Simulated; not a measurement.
# La_i in La₂O₃ by PBEsol and r²SCAN

A La interstitial, placed in a void with 4 neighbours (La_i) in La₂O₃ (P3̄m1), in a supercell of 90 atoms, run with PBEsol and with r²SCAN, both on PBEsol geometries, the first with 2 × 2 × 2 k-points, the second with 1 × 1 × 1 k-points. Chemical potentials are those of the pure elements in each functional. For La this is the La-rich limit, where the defect costs the least; other conditions shift all charge states alike. Each panel has its own valence edge at zero. The table lists the levels that lie inside the gap in both.

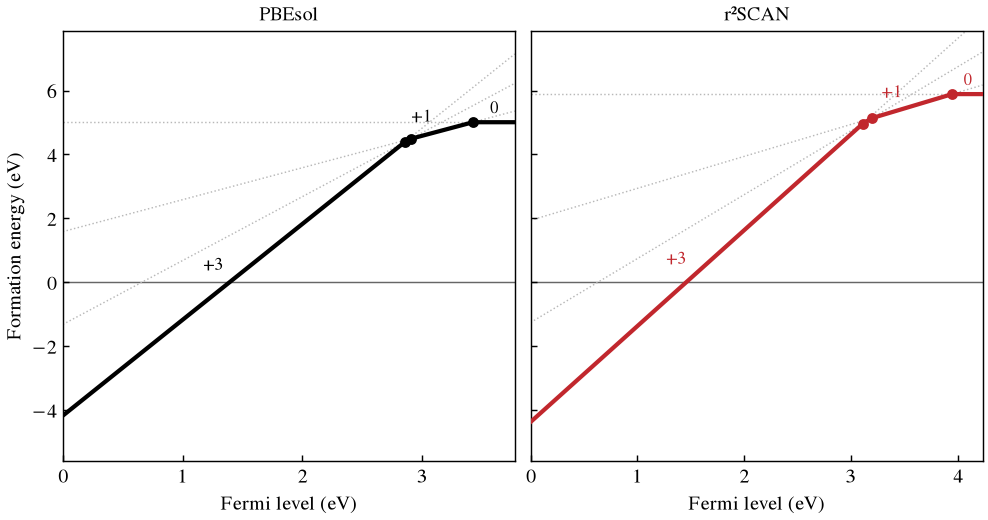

| level above the valence edge (eV) | PBEsol | r²SCAN |
| --- | --- | --- |
| ε(+3/+2) | 2.85 | 3.11 |
| ε(+2/+1) | 2.90 | 3.20 |
| ε(+1/0) | 3.42 | 3.95 |
| gap | 3.77 | 4.23 |

The gap opens from 3.77 eV in PBEsol to 4.23 eV in r²SCAN. Through the gap the lowest state goes +3 → +2 → +1 → 0 in both. Of the levels inside both gaps, counted from each one's valence edge, ε(+1/0) moves the most, up by 0.53 eV. Under these conditions the neutral defect costs 5.01 eV in PBEsol and 5.89 eV in r²SCAN. The k-points differ too, so differences of a tenth of an eV needn't come from the functional. Charge states from +3 to 0 were run. Only this site was run; in some charge states another one may be lower. Where a line runs below zero the crystal would take up the defect until the Fermi level has moved. Dotted lines continue the other charge states.

Unless a measurement is named, the values are calculated.

Measured cost of this study's runs, whether or not they are used above, all on 4 threads of Arm Neoverse V2, shared host:

| run | level | formula | atoms | charge | k-mesh | cutoff | runs | wall time |
| --- | --- | --- | --- | --- | --- | --- | --- | --- |
| relaxation of atoms | PBEsol, spin-polarised | La37O54 | 91 | 0 to +2 | 1×1×1 | 420 eV | 3 | 14 to 29 min each |
| relaxation of atoms | PBEsol | La37O54 | 91 | +1 to +3 | 1×1×1 | 420 eV | 2 | 6.9 to 16 min each |
| relaxation of atoms | PBEsol | La2O3 | 5 in the unit cell | 0 | 1×1×1 | 420 eV | 1 | 60 s |
| SCF and bands | PBEsol | La2O3 | 5 | 0 | 8×8×5 | 420 eV | 2 | 5 to 5.3 s each |
| SCF and fields at the nuclei, from a saved state | PBEsol, spin-polarised | La37O54 | 91 | 0 to +2 | 2×2×2 | 420 eV | 3 | 13 to 16 min each |
| SCF, from a saved state | PBEsol | La37O54 | 91 | +1 to +3 | 2×2×2 | 420 eV | 2 | 9.1 to 13 min each |
| SCF, from a saved state | PBEsol, spin-polarised | La37O54 | 91 | 0 | 2×2×2 | 420 eV | 4 | 16 to 20 min each |
| SCF | PBEsol | La2O3 | 90 | 0 | 2×2×2 | 420 eV | 1 | 2.2 min |
| place-levels (post-processing) | PBEsol | La37O54 | 91 | 0 | – | – | 1 | 0.75 s |
| SCF | r2SCAN, spin-polarised | La37O54 | 91 | 0 to +2 | 1×1×1 | 500 eV | 3 | 6.2 to 6.5 min each |
| SCF | r2SCAN | La37O54 | 91 | +1 to +3 | 1×1×1 | 500 eV | 2 | 2.3 to 3.4 min each |
| SCF and bands | r2SCAN | La2O3 | 5 | 0 | 3×3×2 | 500 eV | 1 | 26 s |
| place-levels (post-processing) | r2SCAN | La37O54 | 91 | 0 | – | – | 1 | 0.33 s |

Each time is that of one step. Some steps read the files of earlier runs, which need not all be listed here.
